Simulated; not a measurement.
**Charge state 0 of V_Mg in MgH2 (P4_2/mnm)**

One charge state (0) of a vacancy in MgH2 (P4_2/mnm), run in a cell of 72 host atoms with 1 Mg taken out.

Calculated with an electronic-structure code; plane-wave PAW DFT, PBEsol; relaxation and single points of a defect supercell.

### 1. Set-up

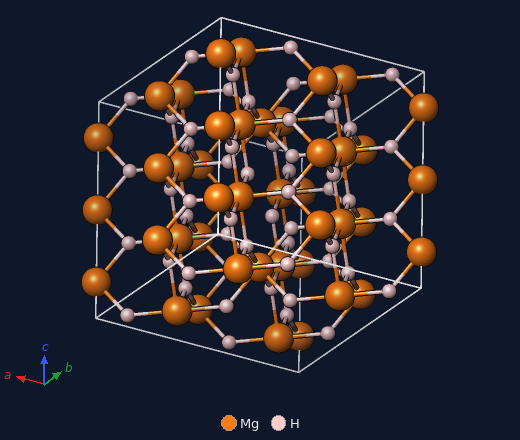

The cell as given, from a free direction (magnesium orange, hydrogen pink). Some periodic images of atoms are drawn too.

The cell holds 71 atoms: 23 Mg and 48 H. Cell: a = 8.954 Å, b = 8.954 Å, c = 9.023 Å, α = 90.0°, β = 90.0°, γ = 90.0°. It derives from MgH2 (space group P4_2/mnm). Nearest the centre at fractional (0.500, 0.500, 0.667): H15 at 1.93 Å, H70 at 1.93 Å, H48 at 1.95 Å, H28 at 1.95 Å, H54 at 1.95 Å, H34 at 1.95 Å, Mg62 at 3.01 Å, Mg56 at 3.01 Å.

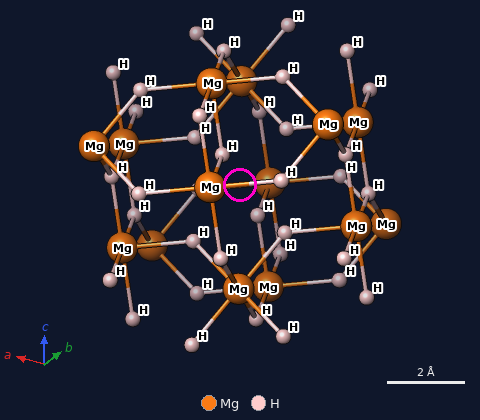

The atoms within 5 Å of the centre. A ring marks the centre wherever it is empty.

Screening for the image-charge correction: ε∞ = (4.16, 4.16, 4.21), ε0 = (11.89, 11.89, 8.50), from a response run on this crystal (DFPT, PBEsol) at that run's own cell.

The cell's shortest repeat is 9.0 Å.

### 2. Relaxation, PBEsol

Random displacements of about 0.05 Å break the site symmetry at the start, so that the relaxation can reach a distorted minimum if there is one. Forces are taken at one point at (¼, ¼, ¼).

A first try with fixed occupations did not converge (80 cycles in all, 24 s). This run has a Fermi–Dirac width of 0.01 eV.

Input file q0.relax_smeared/input.yaml:

```yaml
crystal:
  lattice:
    - [8.95437031, 0.0, 0.0]
    - [0.0, 8.95437031, 0.0]
    - [0.0, 0.0, 9.0232221]
  atoms:
    - { symbol: Mg, position: [0.25, 0.25, 0.16666667] }
    - { symbol: Mg, position: [0.0, 0.0, 0.0] }
    - { symbol: H, position: [0.34777188, 0.34777188, 0.0] }
    - { symbol: H, position: [0.40222812, 0.09777188, 0.16666667] }
    - { symbol: H, position: [0.15222812, 0.15222812, 0.0] }
    - { symbol: H, position: [0.09777188, 0.40222812, 0.16666667] }
    - { symbol: Mg, position: [0.25, 0.25, 0.5] }
    - { symbol: Mg, position: [0.0, 0.0, 0.33333333] }
    - { symbol: H, position: [0.34777188, 0.34777188, 0.33333333] }
    - { symbol: H, position: [0.40222812, 0.09777188, 0.5] }
    - { symbol: H, position: [0.15222812, 0.15222812, 0.33333333] }
    - { symbol: H, position: [0.09777188, 0.40222812, 0.5] }
    - { symbol: Mg, position: [0.25, 0.25, 0.83333333] }
    - { symbol: Mg, position: [0.0, 0.0, 0.66666667] }
    - { symbol: H, position: [0.34777188, 0.34777188, 0.66666667] }
    - { symbol: H, position: [0.40222812, 0.09777188, 0.83333333] }
    - { symbol: H, position: [0.15222812, 0.15222812, 0.66666667] }
    - { symbol: H, position: [0.09777188, 0.40222812, 0.83333333] }
    - { symbol: Mg, position: [0.25, 0.75, 0.16666667] }
    - { symbol: Mg, position: [0.0, 0.5, 0.0] }
    - { symbol: H, position: [0.34777188, 0.84777188, 0.0] }
    - { symbol: H, position: [0.40222812, 0.59777188, 0.16666667] }
    - { symbol: H, position: [0.15222812, 0.65222812, 0.0] }
    - { symbol: H, position: [0.09777188, 0.90222812, 0.16666667] }
    - { symbol: Mg, position: [0.25, 0.75, 0.5] }
    - { symbol: Mg, position: [0.0, 0.5, 0.33333333] }
    - { symbol: H, position: [0.34777188, 0.84777188, 0.33333333] }
    - { symbol: H, position: [0.40222812, 0.59777188, 0.5] }
    - { symbol: H, position: [0.15222812, 0.65222812, 0.33333333] }
    - { symbol: H, position: [0.09777188, 0.90222812, 0.5] }
    - { symbol: Mg, position: [0.25, 0.75, 0.83333333] }
    - { symbol: Mg, position: [0.0, 0.5, 0.66666667] }
    - { symbol: H, position: [0.34777188, 0.84777188, 0.66666667] }
    - { symbol: H, position: [0.40222812, 0.59777188, 0.83333333] }
    - { symbol: H, position: [0.15222812, 0.65222812, 0.66666667] }
    - { symbol: H, position: [0.09777188, 0.90222812, 0.83333333] }
    - { symbol: Mg, position: [0.75, 0.25, 0.16666667] }
    - { symbol: Mg, position: [0.5, 0.0, 0.0] }
    - { symbol: H, position: [0.84777188, 0.34777188, 0.0] }
    - { symbol: H, position: [0.90222812, 0.09777188, 0.16666667] }
    - { symbol: H, position: [0.65222812, 0.15222812, 0.0] }
    - { symbol: H, position: [0.59777188, 0.40222812, 0.16666667] }
    - { symbol: Mg, position: [0.75, 0.25, 0.5] }
    - { symbol: Mg, position: [0.5, 0.0, 0.33333333] }
    - { symbol: H, position: [0.84777188, 0.34777188, 0.33333333] }
    - { symbol: H, position: [0.90222812, 0.09777188, 0.5] }
    - { symbol: H, position: [0.65222812, 0.15222812, 0.33333333] }
    - { symbol: H, position: [0.59777188, 0.40222812, 0.5] }
    - { symbol: Mg, position: [0.75, 0.25, 0.83333333] }
    - { symbol: Mg, position: [0.5, 0.0, 0.66666667] }
    - { symbol: H, position: [0.84777188, 0.34777188, 0.66666667] }
    - { symbol: H, position: [0.90222812, 0.09777188, 0.83333333] }
    - { symbol: H, position: [0.65222812, 0.15222812, 0.66666667] }
    - { symbol: H, position: [0.59777188, 0.40222812, 0.83333333] }
    - { symbol: Mg, position: [0.75, 0.75, 0.16666667] }
    - { symbol: Mg, position: [0.5, 0.5, 0.0] }
    - { symbol: H, position: [0.84777188, 0.84777188, 0.0] }
    - { symbol: H, position: [0.90222812, 0.59777188, 0.16666667] }
    - { symbol: H, position: [0.65222812, 0.65222812, 0.0] }
    - { symbol: H, position: [0.59777188, 0.90222812, 0.16666667] }
    - { symbol: Mg, position: [0.75, 0.75, 0.5] }
    - { symbol: Mg, position: [0.5, 0.5, 0.33333333] }
    - { symbol: H, position: [0.84777188, 0.84777188, 0.33333333] }
    - { symbol: H, position: [0.90222812, 0.59777188, 0.5] }
    - { symbol: H, position: [0.65222812, 0.65222812, 0.33333333] }
    - { symbol: H, position: [0.59777188, 0.90222812, 0.5] }
    - { symbol: Mg, position: [0.75, 0.75, 0.83333333] }
    - { symbol: H, position: [0.84777188, 0.84777188, 0.66666667] }
    - { symbol: H, position: [0.90222812, 0.59777188, 0.83333333] }
    - { symbol: H, position: [0.65222812, 0.65222812, 0.66666667] }
    - { symbol: H, position: [0.59777188, 0.90222812, 0.83333333] }
  host:
    repeats: [2, 2, 3]
    atoms:
      - { symbol: Mg, position: [0.5, 0.5, 0.5] }
      - { symbol: Mg, position: [0.0, 0.0, 0.0] }
      - { symbol: H, position: [0.69554375, 0.69554375, 0.0] }
      - { symbol: H, position: [0.80445625, 0.19554375, 0.5] }
      - { symbol: H, position: [0.30445625, 0.30445625, 0.0] }
      - { symbol: H, position: [0.19554375, 0.80445625, 0.5] }
basis:
  ecutwfc: 420
  xc_grid: 2
hamiltonian:
  xc: pbesol
kpoints:
  mp_grid: { grid: [1, 1, 1], shift: [0.25, 0.25, 0.25] }
scf:
  occupations: { method: fermi_dirac, width: 0.01 }
  max_iter: 80
output:
  forces: true
  charged_corrections:
    epsilon: [4.16, 4.16, 4.21]
    static_epsilon: [11.89, 11.89, 8.5]
    defect_position: [0.5, 0.5, 0.666667]
relax:
  f_tol: 0.02
  max_steps: 80
  random_displacement: { amplitude: 0.05, seed: 434 }
checkpoint:
  write: "../q0.relax_smeared.run"
  compress: false
  write_wavefunctions: true
  write_every: 100000
```

The run is started by

```console
$ dft run input.yaml --threads 4 --pin off --max-ram 7536MiB --backend cpu --events-out ev --progress --plain --runs-dir out
```

Numbers of over 12 decimals in the logs are rounded to 6 here.

Output:

```text
[... repeated set-up lines and file paths are left out, and long positions are rounded to six places ...]
Engine: dft, aarch64-unknown-linux-gnu
Pseudopotentials: kind: paw
Pseudopotential: Mg, paw, valence charge 10, recommended cutoff 420 eV (normal), Mg.paw
Pseudopotential: H, paw, valence charge 1, recommended cutoff 420 eV (normal), H.paw
Functional definition: PBEsol
  exchange = pbesol_x
  correlation = pbesol_c
Crystal: 71 atoms, lattice volume = 723.489 Å³
Basis set: ecut = 420 eV, 14111 PW (Γ), exchange–correlation on 120×120×128 points (8 copies of the dense FFT grid, shifted against one another)
Bands: 210, of which v1, the nominal top of the filled ones, is band 139 counted from 1 (138 counted from 0)
Symmetry: 1 space group operations
k-points: 1
Non-local potential: Mg, projectors of the file, l = 0: 3, l = 1: 2, l = 2: 1
Non-local potential: H, projectors of the file, l = 0: 2, l = 1: 1
PAW form: soft (Blöchl's): semilocal exchange-correlation on the pseudo side does not see the compensation charge
PAW frozen core: Mg, regenerated for the run's functional, and the local potential with it (the file was generated under x = pbe(κ = 0.804, μ = 0.219515), c = pbe(β = 0.066725))
PAW one-centre angular grid: Mg, 110 points (default); XC on 64 Gauss nodes
PAW one-centre angular grid: H, 110 points (default); XC on 64 Gauss nodes
Initial density: superposition of atomic densities (neutral atoms: chi_scale 0, normalization atom), corrected by the library's trained network
Initial wavefunctions: pseudopotential atomic-orbital guess
Functional: x = pbesol(κ = 0.804, μ = 0.123457), c = pbesol(β = 0.046)
SCF iter   1: F=—  HF=-44734.793032 eV  |F-HF|=—  |Δ(HF+E_count)|=         —  Δρ=1.21e-2  dr2=2.21e0  ethr=1.77e-3  ⟨swp⟩=6.0  Hψ=964  notcnv=0  defer=36
preconditioner: auto → Resta (q_TF=auto, 2.326 Å⁻¹)  ε∞=2.9  [insulator: Δε(μ)=0.031 eV  Ē_g=9.790 eV  σ=0.010 eV  W_gap=0.65  n_scr=170 (ndim 8)  ℏωp=13.4 eV  f_vac=0.002  D(μ)=57.85/eV (n_scr^D=690)  ε∞_Penn≈2.9]
SCF iter   2: F=—  HF=-44734.399648 eV  |F-HF|=—  |Δ(HF+E_count)|=   3.93e-1  Δρ=1.36e-2  dr2=3.67e0  ethr=7.94e-4  ⟨swp⟩=1.0  Hψ=242  notcnv=0  defer=57
SCF iter   3: F=—  HF=-44734.431075 eV  |F-HF|=—  |Δ(HF+E_count)|=   3.14e-2  Δρ=1.48e-2  dr2=4.78e0  ethr=7.94e-4  ⟨swp⟩=2.0  Hψ=153  notcnv=0  defer=57
SCF iter   4: F=—  HF=-44734.498463 eV  |F-HF|=—  |Δ(HF+E_count)|=   6.74e-2  Δρ=8.89e-3  dr2=1.47e0  ethr=7.94e-4  ⟨swp⟩=1.0  Hψ=242  notcnv=0  defer=66
SCF iter   5: F=—  HF=-44734.378224 eV  |F-HF|=—  |Δ(HF+E_count)|=   1.20e-1  Δρ=6.21e-3  dr2=7.33e-1  ethr=5.27e-4  ⟨swp⟩=1.0  Hψ=144  notcnv=0  defer=66
SCF iter   6: F=—  HF=-44734.295868 eV  |F-HF|=—  |Δ(HF+E_count)|=   8.24e-2  Δρ=3.96e-3  dr2=3.08e-1  ethr=2.64e-4  ⟨swp⟩=2.0  Hψ=151  notcnv=0  defer=66
SCF iter   7: F=—  HF=-44734.265906 eV  |F-HF|=—  |Δ(HF+E_count)|=   3.00e-2  Δρ=5.19e-3  dr2=5.91e-1  ethr=1.11e-4  ⟨swp⟩=2.0  Hψ=145  notcnv=0  defer=66
SCF iter   8: F=—  HF=-44734.253480 eV  |F-HF|=—  |Δ(HF+E_count)|=   1.24e-2  Δρ=3.99e-3  dr2=3.31e-1  ethr=1.11e-4  ⟨swp⟩=1.0  Hψ=242  notcnv=0  defer=66
SCF iter   9: F=—  HF=-44734.251745 eV  |F-HF|=—  |Δ(HF+E_count)|=   1.74e-3  Δρ=3.07e-3  dr2=1.91e-1  ethr=1.11e-4  ⟨swp⟩=1.0  Hψ=144  notcnv=0  defer=66
SCF iter  10: F=—  HF=-44734.250007 eV  |F-HF|=—  |Δ(HF+E_count)|=   1.74e-3  Δρ=2.19e-3  dr2=9.54e-2  ethr=6.87e-5  ⟨swp⟩=1.0  Hψ=144  notcnv=0  defer=66
SCF iter  11: F=—  HF=-44734.248246 eV  |F-HF|=—  |Δ(HF+E_count)|=   1.76e-3  Δρ=1.91e-3  dr2=7.87e-2  ethr=3.43e-5  ⟨swp⟩=1.0  Hψ=144  notcnv=0  defer=66
SCF iter  12: F=—  HF=-44734.248022 eV  |F-HF|=—  |Δ(HF+E_count)|=   2.24e-4  Δρ=1.24e-3  dr2=2.84e-2  ethr=2.83e-5  ⟨swp⟩=1.0  Hψ=144  notcnv=0  defer=66
SCF iter  13: F=—  HF=-44734.247122 eV  |F-HF|=—  |Δ(HF+E_count)|=   9.00e-4  Δρ=2.16e-4  dr2=7.16e-4  ethr=1.02e-5  ⟨swp⟩=1.0  Hψ=144  notcnv=0  defer=66
SCF iter  14: F=—  HF=-44734.247414 eV  |F-HF|=—  |Δ(HF+E_count)|=   2.92e-4  Δρ=1.04e-4  dr2=1.57e-4  ethr=2.57e-7  ⟨swp⟩=1.0  Hψ=144  notcnv=0  defer=66
SCF iter  15: F=—  HF=-44734.247411 eV  |F-HF|=—  |Δ(HF+E_count)|=   2.88e-6  Δρ=6.15e-5  dr2=5.05e-5  ethr=5.65e-8  ⟨swp⟩=1.0  Hψ=144  notcnv=0  defer=66
SCF iter  16: F=—  HF=-44734.247411 eV  |F-HF|=—  |Δ(HF+E_count)|=   4.01e-7  Δρ=4.96e-5  dr2=4.31e-5  ethr=1.82e-8  ⟨swp⟩=1.0  Hψ=144  notcnv=0  defer=66
SCF iter  17: F=-44734.247408 eV  HF=-44734.247410 eV  |F-HF|=2.46e-6  |Δ(HF+E_count)|=   8.92e-7  Δρ=1.31e-5  dr2=2.96e-6  ethr=3.60e-9  ⟨swp⟩=2.0  Hψ=389  notcnv=0
SCF 1 converged in 17 iterations: F = -44734.247408 eV  dr2 = 2.96e-6
  greatest PAW one-centre occupation: 1.000 electrons in one spin orbital (limit 2), on the Mg atom at site 6 (counted from 0), in its partial waves of l = 0
relax step   1: F+E_penalty+E_count = -44734.24740753 eV  Δ(F+E_penalty+E_count) = +0.000e0 eV  max|allowed force component| = 5.226e-1 eV/Å  Δτ_max = 0.0000 Å  (17 SCF iters, dr2 threshold 1.00e-5 eV, accepted)
[... the SCF cycles and remarks between the steps are left out from here to the last step ...]
relax step   2: F+E_penalty+E_count = -44734.81781043 eV  Δ(F+E_penalty+E_count) = -5.704e-1 eV  max|allowed force component| = 2.430e-1 eV/Å  Δτ_max = 0.1931 Å  (7 SCF iters, dr2 threshold 1.71e-5 eV, accepted)
relax step   3: F+E_penalty+E_count = -44734.86774303 eV  Δ(F+E_penalty+E_count) = -4.993e-2 eV  max|allowed force component| = 2.417e-1 eV/Å  Δτ_max = 0.2000 Å  (6 SCF iters, dr2 threshold 3.69e-6 eV, accepted)
relax step   4: F+E_penalty+E_count = -44734.95423067 eV  Δ(F+E_penalty+E_count) = -8.649e-2 eV  max|allowed force component| = 1.233e-1 eV/Å  Δτ_max = 0.1213 Å  (6 SCF iters, dr2 threshold 1.26e-5 eV, accepted)
relax step   5: F+E_penalty+E_count = -44735.04491711 eV  Δ(F+E_penalty+E_count) = -9.069e-2 eV  max|allowed force component| = 3.944e-1 eV/Å  Δτ_max = 0.1835 Å  (6 SCF iters, dr2 threshold 3.95e-6 eV, accepted)
relax step   6: F+E_penalty+E_count = -44735.24933892 eV  Δ(F+E_penalty+E_count) = -2.044e-1 eV  max|allowed force component| = 8.905e-1 eV/Å  Δτ_max = 0.1991 Å  (6 SCF iters, dr2 threshold 4.04e-5 eV, accepted)
relax step   7: F+E_penalty+E_count = -44735.68702283 eV  Δ(F+E_penalty+E_count) = -4.377e-1 eV  max|allowed force component| = 1.694e0 eV/Å  Δτ_max = 0.1950 Å  (5 SCF iters, dr2 threshold 1.00e-4 eV, accepted)
relax step   8: F+E_penalty+E_count = -44736.42380392 eV  Δ(F+E_penalty+E_count) = -7.368e-1 eV  max|allowed force component| = 2.383e0 eV/Å  Δτ_max = 0.1978 Å  (5 SCF iters, dr2 threshold 1.00e-4 eV, accepted)
relax step   9: F+E_penalty+E_count = -44737.31558398 eV  Δ(F+E_penalty+E_count) = -8.918e-1 eV  max|allowed force component| = 2.120e0 eV/Å  Δτ_max = 0.1991 Å  (4 SCF iters, dr2 threshold 1.00e-4 eV, accepted)
relax step  10: F+E_penalty+E_count = -44737.81376046 eV  Δ(F+E_penalty+E_count) = -4.982e-1 eV  max|allowed force component| = 1.888e0 eV/Å  Δτ_max = 0.1952 Å  (4 SCF iters, dr2 threshold 1.00e-4 eV, accepted)
relax step  11: F+E_penalty+E_count = -44738.23219601 eV  Δ(F+E_penalty+E_count) = -4.184e-1 eV  max|allowed force component| = 5.175e-1 eV/Å  Δτ_max = 0.1945 Å  (5 SCF iters, dr2 threshold 1.00e-4 eV, accepted)
relax step  12: F+E_penalty+E_count = -44738.40538246 eV  Δ(F+E_penalty+E_count) = -1.732e-1 eV  max|allowed force component| = 1.357e-1 eV/Å  Δτ_max = 0.1947 Å  (5 SCF iters, dr2 threshold 2.01e-5 eV, accepted)
relax step  13: F+E_penalty+E_count = -44738.45141463 eV  Δ(F+E_penalty+E_count) = -4.603e-2 eV  max|allowed force component| = 5.599e-1 eV/Å  Δτ_max = 0.1532 Å  (5 SCF iters, dr2 threshold 1.26e-6 eV, accepted)
relax step  14: F+E_penalty+E_count = -44738.48223378 eV  Δ(F+E_penalty+E_count) = -3.082e-2 eV  max|allowed force component| = 3.914e-1 eV/Å  Δτ_max = 0.2000 Å  (5 SCF iters, dr2 threshold 2.15e-5 eV, accepted)
relax step  15: F+E_penalty+E_count = -44738.50605414 eV  Δ(F+E_penalty+E_count) = -2.382e-2 eV  max|allowed force component| = 5.775e-1 eV/Å  Δτ_max = 0.1931 Å  (4 SCF iters, dr2 threshold 7.49e-5 eV, accepted)
relax step  16: F+E_penalty+E_count = -44738.51994378 eV  Δ(F+E_penalty+E_count) = -1.389e-2 eV  max|allowed force component| = 5.535e-1 eV/Å  Δτ_max = 0.1937 Å  (4 SCF iters, dr2 threshold 1.00e-4 eV, accepted)
relax step  17: F+E_penalty+E_count = -44738.54490079 eV  Δ(F+E_penalty+E_count) = -2.496e-2 eV  max|allowed force component| = 8.580e-2 eV/Å  Δτ_max = 0.1101 Å  (4 SCF iters, dr2 threshold 1.00e-4 eV, accepted)
relax step  18: F+E_penalty+E_count = -44738.41285044 eV  Δ(F+E_penalty+E_count) = +1.321e-1 eV  max|allowed force component| = 6.964e-1 eV/Å  Δτ_max = 0.2000 Å  (6 SCF iters, dr2 threshold 4.60e-7 eV, rejected (line search))
relax step  19: F+E_penalty+E_count = -44738.55093825 eV  Δ(F+E_penalty+E_count) = -6.037e-3 eV  max|allowed force component| = 2.266e-2 eV/Å  Δτ_max = 0.0661 Å  (6 SCF iters, accepted)
relax step  20: F+E_penalty+E_count = -44738.55179510 eV  Δ(F+E_penalty+E_count) = -8.569e-4 eV  max|allowed force component| = 2.605e-2 eV/Å  Δτ_max = 0.0975 Å  (6 SCF iters, accepted)
SCF iter   1: F=—  HF=-44738.552897 eV  |F-HF|=—  |Δ(HF+E_count)|=         —  Δρ=9.28e-4  dr2=3.19e-3  ethr=1.14e-5  ⟨swp⟩=5.0  Hψ=499  notcnv=0  defer=65
SCF iter   2: F=—  HF=-44738.552408 eV  |F-HF|=—  |Δ(HF+E_count)|=   4.88e-4  Δρ=4.86e-4  dr2=8.87e-4  ethr=1.15e-6  ⟨swp⟩=2.0  Hψ=244  notcnv=0  defer=65
SCF iter   3: F=—  HF=-44738.552258 eV  |F-HF|=—  |Δ(HF+E_count)|=   1.50e-4  Δρ=2.01e-5  dr2=3.39e-6  ethr=3.19e-7  ⟨swp⟩=2.0  Hψ=192  notcnv=0  defer=65
SCF iter   4: F=—  HF=-44738.552513 eV  |F-HF|=—  |Δ(HF+E_count)|=   2.55e-4  Δρ=4.06e-6  dr2=1.69e-7  ethr=1.22e-9  ⟨swp⟩=2.0  Hψ=247  notcnv=0  defer=65
SCF iter   5: F=-44738.552514 eV  HF=-44738.552514 eV  |F-HF|=9.16e-9  |Δ(HF+E_count)|=   1.30e-7  Δρ=9.08e-7  dr2=9.48e-9  ethr=3.60e-11  ⟨swp⟩=4.0  Hψ=538  notcnv=0
SCF 21 converged in 5 iterations: F = -44738.552514 eV  dr2 = 9.48e-9
relax step  21: F+E_penalty+E_count = -44738.55251354 eV  Δ(F+E_penalty+E_count) = -7.184e-4 eV  max|allowed force component| = 4.588e-3 eV/Å  Δτ_max = 0.0346 Å  (5 SCF iters, accepted)
NSCF: frozen V_eff on 1 k-points
the band table was solved once a step of the walk had ended and its energy, with any forces and stress, was formed, with the checks that follow a solve (908 applications of the Hamiltonian). They found nothing against the state; [...]
SCF converged after 5 iterations
Free energy (F): -44738.552514 eV
Harris-Foulkes:  -44738.552514 eV  (|F-HF|=9.16e-9)
Internal energy: -44738.552514 eV  (E = F + TS)
E sigma→0 (E₀):  -44738.552514 eV
Fermi energy:    3.639780 eV
--- Per-component energies (eV) ---
  E_band       = -8655.509356
  E_kinetic    = 2403.123309
  E_local      = -40396.973035  (includes V_loc(G=0)·N_el)
  E_nonlocal   = 2271.046570
  E_hartree    = 14559.179639
  E_xc         = -1090.210556
  E_vxc        = -1416.901973  (∫ρ·V_xc dr)
  E_paw        = -6485.465831  (= ΣΔE_a)
  E_vpaw       = -634.103822  (= ΣTr[D̂ρ^β])
  E_aug_tail   = -0.059405  (compensation charges beyond the density's cutoff)
  E_ewald      = -16000.547036
  E_core_change = 1.353832  (= ΣΔE_core)
  E_smearing   = -0.000000  (= −TS)
  E_closure    = -0.000000  (closes the sum)
  Σ components = -44738.552514   (vs F -44738.552514, Δ=0.00e0)
--- Forces (eV/Å), atoms counted from 1 ---
  atom   1  Mg     0.00048920     0.00043767     0.00232508
  atom   2  Mg    -0.00026543    -0.00270870     0.00202237
  [... 12 atoms left out ...]
  atom  15  H      0.00074310     0.00035215    -0.00220911
  [... 12 atoms left out ...]
  atom  28  H     -0.00234739    -0.00048117    -0.00033147
  [... 5 atoms left out ...]
  atom  34  H      0.00407020    -0.00151024     0.00026156
  atom  35  H      0.00051707    -0.00052251     0.00010389
  [... 12 atoms left out ...]
  atom  48  H     -0.00157390    -0.00102440     0.00152676
  [... 4 atoms left out ...]
  atom  53  H      0.00001354    -0.00150195    -0.00303438
  atom  54  H     -0.00458770     0.00308532    -0.00099707
  [... 1 atom left out ...]
  atom  56  Mg    -0.00230783    -0.00046616    -0.00087496
  [... 5 atoms left out ...]
  atom  62  Mg     0.00060288     0.00370496    -0.00225833
  [... 7 atoms left out ...]
  atom  70  H      0.00011944     0.00120661     0.00178133
  [... 1 atom left out ...]
  max |Σ_I F_I| component: 5.66e-5 eV/Å
--- Band table (eV) ---
  k-point 0: bands = ["-72.0322", "-71.9425", "-71.8466", "-71.6611", [... 202 left out ...] "12.6366", "12.6697", "12.7141", "12.7752"]
--- Relaxed structure (21 steps of the walk, 20 accepted, 0 SCFs on fresh bases) ---
  F+E_penalty+E_count = -44738.55251354 eV   max|allowed force component| = 4.588e-3 eV/Å
  atoms:
    - { symbol: Mg, position: [0.254098, 0.255789, 0.167472] }
    - { symbol: Mg, position: [0.013705, 0.002798, 0.000641] }
    [... 12 atoms left out ...]
    - { symbol: H, position: [0.360546, 0.347058, 0.672413] }
    [... 12 atoms left out ...]
    - { symbol: H, position: [0.403326, 0.609680, 0.497361] }
    [... 5 atoms left out ...]
    - { symbol: H, position: [0.405399, 0.606046, 0.843738] }
    - { symbol: H, position: [0.141753, 0.660736, 0.666265] }
    [... 12 atoms left out ...]
    - { symbol: H, position: [0.612546, 0.404705, 0.495081] }
    [... 4 atoms left out ...]
    - { symbol: H, position: [0.653593, 0.148889, 0.667835] }
    - { symbol: H, position: [0.628162, 0.435511, 0.802323] }
    [... 1 atom left out ...]
    - { symbol: Mg, position: [0.483125, 0.523981, 0.011813] }
    [... 5 atoms left out ...]
    - { symbol: Mg, position: [0.504529, 0.506090, 0.353089] }
    [... 7 atoms left out ...]
    - { symbol: H, position: [0.558957, 0.396292, 0.765436] }
    [... 1 atom left out ...]
```

The job ended after 1.7 min (4 threads of Arm Neoverse V1, shared host; peak memory 1.1 GiB).

[end of part 1 of 2]

[Logs are printed without paths, hosts, clocks, repeated set-up lines and the standing remarks that a program may print on its own settings, such as how far it seeks lower states.]

[Hosts, paths, dates, database ids (printed as entryN), source tags and the programs' standing remarks are cut or masked in the printed files.]

[A defect's name tells the site on which it was built; relaxed atoms can leave that site.]

[For some hosts the program warned that the k-mesh of the response run may be too coarse for force constants and the static dielectric constant; such warnings are not shown here.]
